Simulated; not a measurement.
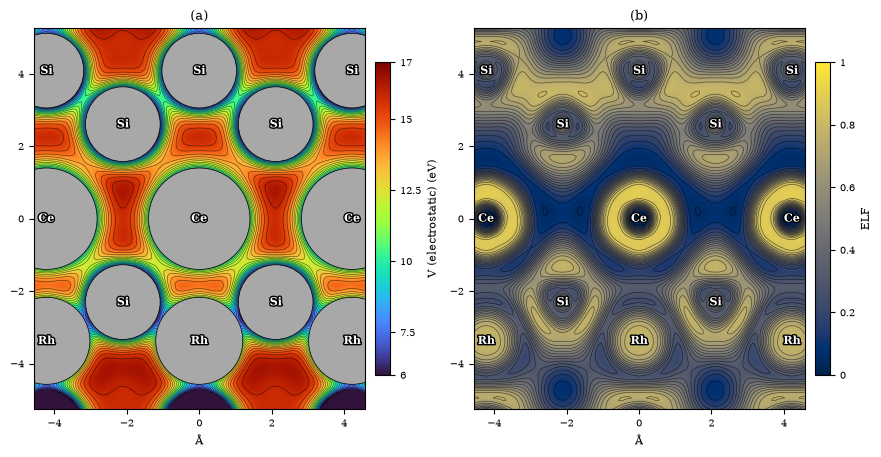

CeSi3Rh. (a) electrostatic potential energy of an electron; (b) ELF on the (100) plane of the conventional cell. Grey discs cover the atomic cores in the potential map.

Space group I4mm; a structure from a database of computed crystals, not necessarily the ambient phase; computed pressure about −5 GPa in this cell; the SCF solution may not be the lowest one; no Hubbard U on the f states and no spin–orbit coupling; the program warned that a starting moment wasn't kept.

These are results of Kohn-Sham DFT of a periodic cell, PBEsol, built-in PAW, not measurements.

Core electrons are frozen (PAW), and the valence fields are smoothed inside the atomic spheres.

```
CELL_PARAMETERS angstrom
4.22135 0.00000 0.00000
0.00000 4.22135 0.00000
0.00000 0.00000 9.82811
ATOMIC_POSITIONS crystal
Ce 0.00000 0.00000 0.00093
Ce 0.50000 0.50000 0.50093
Rh 0.00000 0.00000 0.65787
Rh 0.50000 0.50000 0.15787
Si 0.00000 0.50000 0.26661
Si 0.50000 0.00000 0.76661
Si 0.50000 0.00000 0.26661
Si 0.00000 0.50000 0.76661
Si 0.00000 0.00000 0.41697
Si 0.50000 0.50000 0.91697
```

> Read the bonding off the picture.

The section cuts through Ce, Rh and Si sites. Si–Rh (2.37 Å): the ELF peaks at about 0.75 in the valence shell of Si, 0.8 Å from its nucleus, and is about 0.45 at the midpoint. Ce–Si (3.12 Å): the ELF peaks at about 0.65 in the valence shell of Si, 0.9 Å from its nucleus, and drops to about 0.15 between the two atoms. Ce–Si (3.36 Å): the ELF peaks at about 0.65 in the valence shell of Si, 1.0 Å from its nucleus, and drops to about 0.10 between the two atoms. The features right at Ce and Rh lie inside the PAW spheres, where the map follows smoothed inner orbitals and isn't to be read closely. Outside the cores the potential energy rises away from the atoms and is highest about 1.9 Å from the nearest atoms; its zero is arbitrary.

Timing: a run of the PBEsol single point behind this (5 atoms in its input) took 2.6 min of wall time on one thread of Intel Xeon at 2.3 GHz, with a peak memory of 0.74 GiB. Command: `dft run input.yaml --threads 1 --pin off --max-ram 3584MiB --backend cpu --events-out ev --progress --plain --runs-dir out`. The host was shared, so the time is rough. The program was a development build.
